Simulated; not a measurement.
# The substitutional impurity Mn_B in BP (F-43m) at charge −2

Aim: the structure, spin and electronic states of Mn_B in BP (F-43m) with charge −2. The model is a cell of 54 host atoms with 1 B taken out and 1 Mn put in.

Program: an electronic-structure code. Level of theory: plane-wave PAW DFT, r2SCAN; relaxation and single points of a defect supercell at fixed charge in a uniform background. Results are calculated unless marked as measured.

### Step 1. Set-up

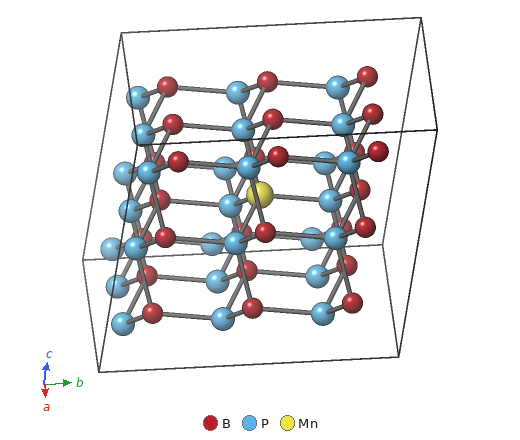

The starting structure, seen slightly off an axis (boron red, phosphorus blue, manganese yellow).

The cell holds 54 atoms: 26 B, 27 P and 1 Mn. Cell: a = 9.623 Å, b = 9.623 Å, c = 9.623 Å, α = 60.0°, β = 60.0°, γ = 60.0°. It derives from BP (space group F-43m). Nearest the centre at fractional (0.667, 0.333, 0.667): Mn47 at 0.00 Å, P22 at 1.96 Å, P40 at 1.96 Å, P24 at 1.96 Å, P28 at 1.96 Å, B41 at 3.21 Å, B35 at 3.21 Å, B29 at 3.21 Å. The cell carries charge −2.

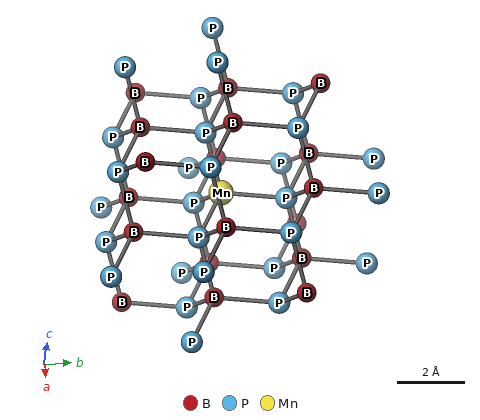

The atoms within 5 Å of the centre.

Screening for the image-charge correction: ε∞ = 9.31, ε0 = 9.42, computed on the host (DFPT, PBEsol, on the r2SCAN cell), and a cell off the functional's own equilibrium shifts the ionic part.

The cell's shortest repeat is 9.6 Å.

Spin is on, and the cell's moment is fixed at 4 μB.

### Step 2. Relaxation, r2SCAN

Each atom starts 0.05 Å or so off its site in a random direction: a symmetric start keeps its symmetry, and would miss off-centre moves and Jahn–Teller distortions. Forces are taken on a 2×2×2 shifted mesh. The cell holds 2 electrons more than the neutral one, with a uniform background that keeps it neutral on the whole. The moment is locked at 4 μB to get this spin state; other moments, where tried, are runs of their own.

Contents of qm2_M4.relax/input.yaml:

```yaml
crystal:
  lattice:
    - [0.0, 6.80455623, 6.80455623]
    - [6.80455623, 0.0, 6.80455623]
    - [6.80455623, 6.80455623, 0.0]
  atoms:
    - { symbol: B, position: [0.0, 0.0, 0.0] }
    - { symbol: P, position: [0.25, 0.25, 0.25] }
    - { symbol: B, position: [0.0, 0.0, 0.33333333] }
    - { symbol: P, position: [0.25, 0.25, 0.58333333] }
    - { symbol: B, position: [0.0, 0.0, 0.66666667] }
    - { symbol: P, position: [0.25, 0.25, 0.91666667] }
    - { symbol: B, position: [0.0, 0.33333333, 0.0] }
    - { symbol: P, position: [0.25, 0.58333333, 0.25] }
    - { symbol: B, position: [0.0, 0.33333333, 0.33333333] }
    - { symbol: P, position: [0.25, 0.58333333, 0.58333333] }
    - { symbol: B, position: [0.0, 0.33333333, 0.66666667] }
    - { symbol: P, position: [0.25, 0.58333333, 0.91666667] }
    - { symbol: B, position: [0.0, 0.66666667, 0.0] }
    - { symbol: P, position: [0.25, 0.91666667, 0.25] }
    - { symbol: B, position: [0.0, 0.66666667, 0.33333333] }
    - { symbol: P, position: [0.25, 0.91666667, 0.58333333] }
    - { symbol: B, position: [0.0, 0.66666667, 0.66666667] }
    - { symbol: P, position: [0.25, 0.91666667, 0.91666667] }
    - { symbol: B, position: [0.33333333, 0.0, 0.0] }
    - { symbol: P, position: [0.58333333, 0.25, 0.25] }
    - { symbol: B, position: [0.33333333, 0.0, 0.33333333] }
    - { symbol: P, position: [0.58333333, 0.25, 0.58333333] }
    - { symbol: B, position: [0.33333333, 0.0, 0.66666667] }
    - { symbol: P, position: [0.58333333, 0.25, 0.91666667] }
    - { symbol: B, position: [0.33333333, 0.33333333, 0.0] }
    - { symbol: P, position: [0.58333333, 0.58333333, 0.25] }
    - { symbol: B, position: [0.33333333, 0.33333333, 0.33333333] }
    - { symbol: P, position: [0.58333333, 0.58333333, 0.58333333] }
    - { symbol: B, position: [0.33333333, 0.33333333, 0.66666667] }
    - { symbol: P, position: [0.58333333, 0.58333333, 0.91666667] }
    - { symbol: B, position: [0.33333333, 0.66666667, 0.0] }
    - { symbol: P, position: [0.58333333, 0.91666667, 0.25] }
    - { symbol: B, position: [0.33333333, 0.66666667, 0.33333333] }
    - { symbol: P, position: [0.58333333, 0.91666667, 0.58333333] }
    - { symbol: B, position: [0.33333333, 0.66666667, 0.66666667] }
    - { symbol: P, position: [0.58333333, 0.91666667, 0.91666667] }
    - { symbol: B, position: [0.66666667, 0.0, 0.0] }
    - { symbol: P, position: [0.91666667, 0.25, 0.25] }
    - { symbol: B, position: [0.66666667, 0.0, 0.33333333] }
    - { symbol: P, position: [0.91666667, 0.25, 0.58333333] }
    - { symbol: B, position: [0.66666667, 0.0, 0.66666667] }
    - { symbol: P, position: [0.91666667, 0.25, 0.91666667] }
    - { symbol: B, position: [0.66666667, 0.33333333, 0.0] }
    - { symbol: P, position: [0.91666667, 0.58333333, 0.25] }
    - { symbol: B, position: [0.66666667, 0.33333333, 0.33333333] }
    - { symbol: P, position: [0.91666667, 0.58333333, 0.58333333] }
    - { symbol: Mn, position: [0.66666667, 0.33333333, 0.66666667], spin: 4.0 }
    - { symbol: P, position: [0.91666667, 0.58333333, 0.91666667] }
    - { symbol: B, position: [0.66666667, 0.66666667, 0.0] }
    - { symbol: P, position: [0.91666667, 0.91666667, 0.25] }
    - { symbol: B, position: [0.66666667, 0.66666667, 0.33333333] }
    - { symbol: P, position: [0.91666667, 0.91666667, 0.58333333] }
    - { symbol: B, position: [0.66666667, 0.66666667, 0.66666667] }
    - { symbol: P, position: [0.91666667, 0.91666667, 0.91666667] }
  host:
    repeats: [3, 3, 3]
    atoms:
      - { symbol: B, position: [0.0, 0.0, 0.0] }
      - { symbol: P, position: [0.75, 0.75, 0.75] }
total_charge: -2
basis:
  ecutwfc: 500
  xc_grid: 2
hamiltonian:
  xc: r2scan
  pseudopotentials: { kind: paw, paw: { folder: soft_1 } }
kpoints:
  mp_grid: { grid: [2, 2, 2], shift: [0.5, 0.5, 0.5] }
magnetization:
  spin_polarized: true
  initial_magnetization: 4
  spin_locking: { lock_magnetization: hard }
scf:
  occupations: { method: fixed }
  max_iter: 80
output:
  forces: true
  charged_corrections:
    epsilon: 9.31
    static_epsilon: 9.42
    defect_position: [0.666667, 0.333333, 0.666667]
relax:
  f_tol: 0.02
  max_steps: 80
  random_displacement: { amplitude: 0.05, seed: 1776 }
checkpoint:
  write: "../qm2_M4.relax.run"
  compress: false
  write_wavefunctions: true
  write_every: 100000
```

On the command line:

```bash
$ dft run input.yaml --threads 4 --pin off --max-ram 7536MiB --backend cpu --events-out ev --progress --plain --runs-dir out
```

Numbers of over 12 decimals in the logs are rounded to 6 here.

Output:

```text
[... repeated set-up lines and file paths are left out, and long positions are rounded to six places ...]
Warning: This run holds its total moment fixed (magnetization.spin_locking.lock_magnetization: hard) and mixes its density by anderson or broyden (scf.mixing.algorithm, typed or taken by auto). [...]
Engine: dft, aarch64-unknown-linux-gnu
Pseudopotentials: kind: paw
Pseudopotential: B, paw, valence charge 3, recommended cutoff 500 eV (meta_gga), soft_1/B.paw
Pseudopotential: P, paw, valence charge 5, recommended cutoff 500 eV (meta_gga), soft_1/P.paw
Pseudopotential: Mn, paw, valence charge 15, recommended cutoff 500 eV (meta_gga), soft_1/Mn.paw
Functional definition: r2SCAN
  parameter k0 = 0.174
  parameter k1 = 0.065
  parameter a1 = 4.9479
  exchange = r2scan_x(k0 = k0, k1 = k1, a1 = a1)
  correlation = r2scan_c
Crystal: 54 atoms, lattice volume = 630.129 Å³
Basis set: ecut = 500 eV, 16049 PW (Γ), exchange–correlation on 144×144×144 points (8 copies of the dense FFT grid, shifted against one another)
Bands: 171, of which v1, the nominal top of the filled ones, is band 115 counted from 1 (114 counted from 0)
Symmetry: 1 space group operations
k-points: 4 of 8 (time reversal used)
Non-local potential: B, projectors of the file, l = 0: 2, l = 1: 2, l = 2: 1
Non-local potential: P, projectors of the file, l = 0: 2, l = 1: 2, l = 2: 1
Non-local potential: Mn, projectors of the file, l = 0: 3, l = 1: 2, l = 2: 3, l = 3: 1
PAW form: soft (Blöchl's): semilocal exchange-correlation on the pseudo side does not see the compensation charge
PAW frozen core: B, regenerated for the run's functional (the file was generated under x = pbe(κ = 0.804, μ = 0.219515), c = pbe(β = 0.066725))
PAW frozen core: P, regenerated for the run's functional (the file was generated under x = pbe(κ = 0.804, μ = 0.219515), c = pbe(β = 0.066725))
PAW frozen core: Mn, regenerated for the run's functional (the file was generated under x = pbe(κ = 0.804, μ = 0.219515), c = pbe(β = 0.066725))
PAW one-centre angular grid: B, 302 points (default); XC on 223 of its mesh's 2233 points in the sphere
PAW one-centre angular grid: P, 302 points (default); XC on 160 Gauss nodes
PAW one-centre angular grid: Mn, 590 points (default); XC on 160 Gauss nodes
Initial density: superposition of atomic densities (chi_scale 0.1, normalization cell, long waves kept (reshape's long-wave potential 0.16 eV rms))
Starting moments: Σ|m| = 4 μB on 1 of 54 sites
Initial wavefunctions: pseudopotential atomic-orbital guess
Functional: x = r2scan, c = r2scan; τ floored in thin density (d = 2e-4 eV/Å³)
SCF iter   1: F=—  HF=-28485.777893 eV  |F-HF|=—  |Δ(HF+E_count)|=         —  Δρ=8.67e-2 (↑4.28e-2 ↓8.67e-2)  dr2=1.35e2  dr2_τ=1.76e0  dr2_m=7.09e0  M=4.000 μB ∫|m|=4.001 μB  β_m=1.20  ethr=3.10e-3  ⟨swp⟩=5.8  Hψ=5007  notcnv=0  defer=397
preconditioner: auto → Resta (q_TF=auto, 2.306 Å⁻¹)  ε∞=4.7  [insulator: Δε(μ)=0.148 eV  Ē_g=11.531 eV  n_scr=136 (ndim 8)  ℏωp=22.0 eV  f_vac=0.000  ε∞_Penn≈4.7]
spin=Collinear: Resta preconditioning applied to the charge; magnetization (m = ρ↑ − ρ↓) channel mixes plain (no charge-response kernel on spin).
SCF iter   2: F=—  HF=-28473.958283 eV  |F-HF|=—  |Δ(HF+E_count)|=    1.18e1  Δρ=5.30e-2 (↑3.85e-2 ↓5.30e-2)  dr2=4.59e1  dr2_τ=3.40e-1  dr2_m=7.09e-1  M=4.000 μB ∫|m|=4.085 μB  β_m=1.20  ethr=3.10e-3  ⟨swp⟩=4.8  Hψ=3030  notcnv=0  defer=419  κ⁻¹=1.0e0(r=1)
SCF iter   3: F=—  HF=-28471.775758 eV  |F-HF|=—  |Δ(HF+E_count)|=    2.18e0  Δρ=2.61e-2 (↑2.61e-2 ↓2.41e-2)  dr2=1.77e1  dr2_τ=4.16e-2  dr2_m=3.13e-1  M=4.000 μB ∫|m|=4.174 μB  β_m=1.20  ethr=3.10e-3  ⟨swp⟩=3.2  Hψ=2433  notcnv=0  defer=406  κ⁻¹=2.3e-2(r=2)
SCF iter   4: F=—  HF=-28469.144248 eV  |F-HF|=—  |Δ(HF+E_count)|=    2.63e0  Δρ=1.54e-2 (↑1.54e-2 ↓1.44e-2)  dr2=2.57e0  dr2_τ=1.75e-2  dr2_m=6.73e-1  M=4.000 μB ∫|m|=4.287 μB  β_m=1.20  ethr=3.10e-3  ⟨swp⟩=2.5  Hψ=2419  notcnv=0  defer=411  κ⁻¹=1.7e-2(r=3)
SCF iter   5: F=—  HF=-28469.568682 eV  |F-HF|=—  |Δ(HF+E_count)|=   4.24e-1  Δρ=7.21e-3 (↑7.21e-3 ↓6.39e-3)  dr2=7.42e-1  dr2_τ=5.24e-3  dr2_m=1.13e-1  M=4.000 μB ∫|m|=4.208 μB  β_m=1.20  ethr=1.12e-3  ⟨swp⟩=2.6  Hψ=2170  notcnv=0  defer=424  κ⁻¹=7.6e-4(r=4)
SCF iter   6: F=—  HF=-28469.499117 eV  |F-HF|=—  |Δ(HF+E_count)|=   6.96e-2  Δρ=4.43e-3 (↑3.98e-3 ↓4.43e-3)  dr2=1.17e-1  dr2_τ=1.57e-3  dr2_m=7.71e-2  M=4.000 μB ∫|m|=4.121 μB  β_m=1.20  ethr=3.23e-4  ⟨swp⟩=2.5  Hψ=2142  notcnv=0  defer=432  κ⁻¹=2.5e-4(r=5)
SCF iter   7: F=—  HF=-28469.621149 eV  |F-HF|=—  |Δ(HF+E_count)|=   1.22e-1  Δρ=1.56e-3 (↑1.00e-3 ↓1.56e-3)  dr2=1.69e-2  dr2_τ=4.19e-4  dr2_m=5.32e-3  M=4.000 μB ∫|m|=4.129 μB  β_m=1.20  ethr=5.09e-5  ⟨swp⟩=2.1  Hψ=2155  notcnv=0  defer=432  κ⁻¹=5.6e-5(r=6)
SCF iter   8: F=—  HF=-28469.638938 eV  |F-HF|=—  |Δ(HF+E_count)|=   1.78e-2  Δρ=5.81e-4 (↑5.71e-4 ↓5.81e-4)  dr2=6.32e-3  dr2_τ=9.86e-5  dr2_m=9.40e-5  M=4.000 μB ∫|m|=4.135 μB  β_m=1.20  ethr=7.36e-6  ⟨swp⟩=3.0  Hψ=1935  notcnv=0  defer=432  κ⁻¹=6.7e-6(r=7)
SCF iter   9: F=—  HF=-28469.641752 eV  |F-HF|=—  |Δ(HF+E_count)|=   2.81e-3  Δρ=3.24e-4 (↑3.24e-4 ↓2.91e-4)  dr2=9.38e-4  dr2_τ=2.23e-5  dr2_m=8.25e-5  M=4.000 μB ∫|m|=4.137 μB  β_m=1.20  ethr=2.75e-6  ⟨swp⟩=2.6  Hψ=2119  notcnv=0  defer=432  κ⁻¹=2.1e-6(r=8)
SCF iter  10: F=—  HF=-28469.642627 eV  |F-HF|=—  |Δ(HF+E_count)|=   8.75e-4  Δρ=1.70e-4 (↑1.48e-4 ↓1.70e-4)  dr2=3.38e-4  dr2_τ=3.30e-6  dr2_m=4.30e-6  M=4.000 μB ∫|m|=4.134 μB  β_m=1.20  ethr=4.08e-7  ⟨swp⟩=2.5  Hψ=2003  notcnv=0  defer=432  κ⁻¹=2.2e-6(r=8)
SCF iter  11: F=—  HF=-28469.642913 eV  |F-HF|=—  |Δ(HF+E_count)|=   2.86e-4  Δρ=7.63e-5 (↑6.26e-5 ↓7.63e-5)  dr2=5.50e-5  dr2_τ=3.87e-7  dr2_m=2.03e-6  M=4.000 μB ∫|m|=4.132 μB  β_m=1.20  ethr=1.47e-7  ⟨swp⟩=2.5  Hψ=1913  notcnv=0  defer=432  κ⁻¹=3.4e-6(r=8)
SCF iter  12: F=—  HF=-28469.643008 eV  |F-HF|=—  |Δ(HF+E_count)|=   9.55e-5  Δρ=4.41e-5 (↑2.72e-5 ↓4.41e-5)  dr2=2.15e-5  dr2_τ=1.77e-7  dr2_m=1.31e-6  M=4.000 μB ∫|m|=4.132 μB  β_m=1.20  ethr=2.39e-8  ⟨swp⟩=3.0  Hψ=1937  notcnv=0  defer=432  κ⁻¹=3.7e-6(r=8)
SCF iter  13: F=—  HF=-28469.643022 eV  |F-HF|=—  |Δ(HF+E_count)|=   1.37e-5  Δρ=2.73e-5 (↑2.03e-5 ↓2.73e-5)  dr2=6.62e-6  dr2_τ=8.72e-8  dr2_m=1.97e-7  M=4.000 μB ∫|m|=4.132 μB  β_m=1.20  ethr=4.35e-9  ⟨swp⟩=5.0  Hψ=3656  notcnv=0  κ⁻¹=1.3e-6(r=8)
SCF iter  14: F=-28469.643037 eV  HF=-28469.643034 eV  |F-HF|=3.01e-6  |Δ(HF+E_count)|=   1.22e-5  Δρ=1.70e-5 (↑1.24e-5 ↓1.70e-5)  dr2=2.16e-6  dr2_τ=1.71e-8  dr2_m=1.84e-7  M=4.000 μB ∫|m|=4.132 μB  ethr=2.88e-9  ⟨swp⟩=5.0  Hψ=3473  notcnv=0
SCF 1 converged in 14 iterations: F = -28469.643037 eV  dr2 = 2.16e-6
[...]
relax step   2: F+E_penalty+E_count = -28472.35909980 eV  Δ(F+E_penalty+E_count) = -2.716e0 eV  max|allowed force component| = 1.242e0 eV/Å  Δτ_max = 0.1628 Å  (11 SCF iters, dr2 threshold 1.00e-4 eV, accepted)
relax step   3: F+E_penalty+E_count = -28472.88580741 eV  Δ(F+E_penalty+E_count) = -5.267e-1 eV  max|allowed force component| = 8.222e-2 eV/Å  Δτ_max = 0.0968 Å  (8 SCF iters, dr2 threshold 9.65e-5 eV, accepted)
relax step   4: F+E_penalty+E_count = -28472.88796444 eV  Δ(F+E_penalty+E_count) = -2.157e-3 eV  max|allowed force component| = 1.819e-2 eV/Å  Δτ_max = 0.0044 Å  (7 SCF iters, dr2 threshold 4.22e-7 eV, accepted)
iter 1 solved again at ethr=1.68e-10 eV; its pass at ethr=3.10e-3 eV (dr2=3.86e-7 eV) is discarded
SCF iter   1: F=—  HF=-28472.887964 eV  |F-HF|=—  |Δ(HF+E_count)|=         —  Δρ=4.77e-6 (↑3.84e-6 ↓4.77e-6)  dr2=3.86e-7  dr2_τ=1.35e-9  dr2_m=5.47e-9  M=4.000 μB ∫|m|=4.875 μB  β_m=1.20  ethr=1.68e-10  ⟨swp⟩=1.0  Hψ=3208  notcnv=0  defer=426
SCF iter   2: F=—  HF=-28472.887964 eV  |F-HF|=—  |Δ(HF+E_count)|=   1.02e-7  Δρ=4.08e-6 (↑3.33e-6 ↓4.08e-6)  dr2=2.45e-7  dr2_τ=9.37e-10  dr2_m=2.52e-9  M=4.000 μB ∫|m|=4.875 μB  β_m=1.20  ethr=1.68e-10  ⟨swp⟩=2.0  Hψ=1028  notcnv=0  defer=426  κ⁻¹=1.0e0(r=1)
SCF iter   3: F=—  HF=-28472.887965 eV  |F-HF|=—  |Δ(HF+E_count)|=   1.78e-7  Δρ=3.30e-6 (↑2.10e-6 ↓3.30e-6)  dr2=1.42e-7  dr2_τ=3.92e-10  dr2_m=3.25e-9  M=4.000 μB ∫|m|=4.875 μB  β_m=1.20  ethr=1.07e-10  ⟨swp⟩=2.4  Hψ=1904  notcnv=0  defer=426  κ⁻¹=4.1e-1(r=2)
SCF iter   4: F=-28472.887965 eV  HF=-28472.887965 eV  |F-HF|=2.98e-8  |Δ(HF+E_count)|=   8.47e-8  Δρ=2.51e-6 (↑1.65e-6 ↓2.51e-6)  dr2=6.50e-8  dr2_τ=1.97e-10  dr2_m=1.28e-9  M=4.000 μB ∫|m|=4.875 μB  ethr=4.35e-11  ⟨swp⟩=5.0  Hψ=3530  notcnv=0
SCF 5 converged in 4 iterations: F = -28472.887965 eV  dr2 = 6.50e-8
relax step   5: F+E_penalty+E_count = -28472.88796467 eV  Δ(F+E_penalty+E_count) = -2.353e-7 eV  max|allowed force component| = 1.799e-2 eV/Å  Δτ_max = 0.0000 Å  (4 SCF iters, accepted)
NSCF: frozen V_eff on 4 k-points
the band table was solved once a step of the walk had ended and its energy, with any forces and stress, was formed, with the checks that follow a solve (8087 applications of the Hamiltonian). They found nothing against the state; [...]
iter 1 solved again at ethr=2.83e-11 eV; its pass at ethr=3.10e-3 eV (dr2=6.51e-8 eV) is discarded
SCF iter   1: F=—  HF=-28472.887965 eV  |F-HF|=—  |Δ(HF+E_count)|=         —  Δρ=2.51e-6 (↑1.65e-6 ↓2.51e-6)  dr2=6.50e-8  dr2_τ=1.97e-10  dr2_m=1.28e-9  M=4.000 μB ∫|m|=4.875 μB  β_m=1.20  ethr=2.83e-11  ⟨swp⟩=1.0  Hψ=3808  notcnv=0
SCF iter   2: F=-28472.887965 eV  HF=-28472.887965 eV  |F-HF|=2.72e-8  |Δ(HF+E_count)|=   1.87e-8  Δρ=2.33e-6 (↑1.51e-6 ↓2.33e-6)  dr2=5.40e-8  dr2_τ=1.48e-10  dr2_m=1.06e-9  M=4.000 μB ∫|m|=4.875 μB  ethr=2.83e-11  ⟨swp⟩=3.4  Hψ=3239  notcnv=0
SCF 6 converged in 2 iterations: F = -28472.887965 eV  dr2 = 5.40e-8
NSCF: frozen V_eff on 4 k-points
the band table was solved once a step of the walk had ended and its energy, with any forces and stress, was formed, with the checks that follow a solve (5032 applications of the Hamiltonian). They found nothing against the state; [...]
SCF converged after 2 iterations
Stability not checked: this state was not tested for a lower state beside it, because the mixer in use, unlike msr1, does not test its closes by its own steps (another_mixer; see scf.mixing.algorithm and scf.lower_state_search)
Magnetization: 4.0000 μB (117.0000 up, 113.0000 down)
Absolute magnetization: 4.8787 μB (∫|ρ↑−ρ↓|, with the PAW one-centre terms)
Spin contamination: 0.5829 ħ² per cell (⟨S²⟩ above its minimum at these occupations)
Per-site moments (μB) at R_I (Å): [(-0.00306148, 0.810552), (0.00765419, 0.792162), (-0.00268038, 0.810352), [... 51 left out ...]
Free energy (F): -28472.887965 eV
Harris-Foulkes:  -28472.887965 eV  (|F-HF|=2.72e-8)
Internal energy: -28472.887965 eV  (E = F + TS)
E sigma→0 (E₀):  -28472.887965 eV
Fermi energy:    11.004092 (↑ 10.869998, ↓ 11.004092) eV
--- Per-component energies (eV) ---
  E_band       = 245.560233
  E_kinetic    = 3586.813001
  E_local      = -5047.506609  (includes V_loc(G=0)·N_el)
  E_nonlocal   = 1515.369648
  E_hartree    = 1895.193493
  E_xc         = -2842.041906
  E_vxc        = -3097.204288  (∫ρ·V_xc dr)
  E_paw        = -18696.328401  (= ΣΔE_a)
  E_vpaw       = -647.378879  (= ΣTr[D̂ρ^β])
  E_aug_tail   = 0.000085  (compensation charges beyond the density's cutoff)
  E_vtau       = 145.079017  (kinetic-family band-sum trace: ∫τ·v_τ [+ j·A + Jᵃ·Aᵃ] dr)
  E_ewald      = -8881.171997
  E_core_change = -3.215281  (= ΣΔE_core)
  E_smearing   = -0.000000  (= −TS)
  E_closure    = 0.000000  (closes the sum)
  E_deformation_potential = -33.132504  (in the stress; not in F)
  Σ components = -28472.887965   (vs F -28472.887965, Δ=0.00e0)
--- Forces (eV/Å), atoms counted from 1 ---
  atom   1  B     -0.00008887     0.00148416    -0.00045739
  atom   2  P     -0.00220536     0.00162648    -0.00651720
  [... 19 atoms left out ...]
  atom  22  P     -0.00620064    -0.00909779    -0.00655783
  [... 1 atom left out ...]
  atom  24  P     -0.00048942     0.00203639    -0.01217194
  atom  25  B      0.00164619     0.00012768     0.00777695
  [... 2 atoms left out ...]
  atom  28  P      0.00110223    -0.00931877     0.00280999
  atom  29  B      0.00541144     0.00505047     0.00082806
  [... 5 atoms left out ...]
  atom  35  B     -0.00016698     0.00245642    -0.00570110
  [... 4 atoms left out ...]
  atom  40  P     -0.00212684     0.00691991     0.00025349
  atom  41  B      0.00281296     0.00326866     0.00571211
  [... 3 atoms left out ...]
  atom  45  B      0.00502091    -0.00047630    -0.00015991
  [... 1 atom left out ...]
  atom  47  Mn     0.00233483     0.00347524     0.00719324
  [... 7 atoms left out ...]
  max |Σ_I F_I| component: 2.46e-3 eV/Å
--- Charged-cell corrections in eV (Makov–Payne, q = -2.000 e, ε = 9.420) ---
  F (periodic)     = -28472.887965  (uncorrected; the corrections below are reported, never added to it)
  E_corr1          = +1.029977  (monopole, q²α_M/2εL)
  F Makov-Payne    = -28471.857988  (F + E_corr1; no measured alignment; for a localised charge, not one spread in a band: unchecked)
  no potential alignment in this run, which stands beside a crystal: run the host's input off dft write-host-input, and read the two finished runs by dft place-levels (neither reads a slab, a wire or a sheet, whose cell leaves a vacuum)
--- Band table (eV; the first three rows and the last of 8) ---
  k-point 0 ↑: bands = ["-73.3403", "-40.9565", "-40.9133", "-40.7921", [... 163 left out ...] "15.9288", "16.0829", "16.0933", "16.1321"]
  k-point 1 ↑: bands = ["-73.3403", "-40.9565", "-40.9133", "-40.7921", [... 163 left out ...] "15.8872", "16.0164", "16.0470", "16.0741"]
  [... further k-points left out ...]
--- Relaxed structure (5 steps of the walk, 5 accepted, 0 SCFs on fresh bases) ---
  F+E_penalty+E_count = -28472.88796467 eV   max|allowed force component| = 1.799e-2 eV/Å
  atoms:
    - { symbol: B, position: [0.000135, 0.000141, 1.746317923104207e-5] }
    - { symbol: P, position: [0.249136, 0.250812, 0.248998] }
    [... 19 atoms left out ...]
    - { symbol: P, position: [0.574322, 0.240506, 0.574151] }
    [... 1 atom left out ...]
    - { symbol: P, position: [0.576421, 0.242489, 0.939353] }
    - { symbol: B, position: [0.331463, 0.332173, 0.004589] }
    [... 2 atoms left out ...]
    - { symbol: P, position: [0.575953, 0.606901, 0.575905] }
    - { symbol: B, position: [0.330811, 0.332048, 0.666107] }
    [... 5 atoms left out ...]
    - { symbol: B, position: [0.331531, 0.670599, 0.666207] }
    [... 4 atoms left out ...]
    - { symbol: P, position: [0.939743, 0.242292, 0.576337] }
    - { symbol: B, position: [0.665964, -0.003216, 0.665993] }
    [... 3 atoms left out ...]
    - { symbol: B, position: [0.666249, 0.332099, 0.330701] }
    [... 1 atom left out ...]
    - { symbol: Mn, position: [0.665105, 0.332462, 0.664680] }
    [... 7 atoms left out ...]
```

It took 7 min on 4 threads of Arm Neoverse V1, shared host; peak memory 3.7 GiB; 27 min of CPU time.

(Part 1 of 2 ends here.)

[Logs are printed without paths, hosts, clocks, repeated set-up lines and the standing remarks that a program may print on its own settings, such as how far it seeks lower states.]

[Hosts, paths, dates, database ids (printed as entryN), source tags and the programs' standing remarks are cut or masked in the printed files.]

[A defect's name tells the site on which it was built; relaxed atoms can leave that site.]

[For some hosts the program warned that the k-mesh of the response run may be too coarse for force constants and the static dielectric constant; such warnings are not shown here.]
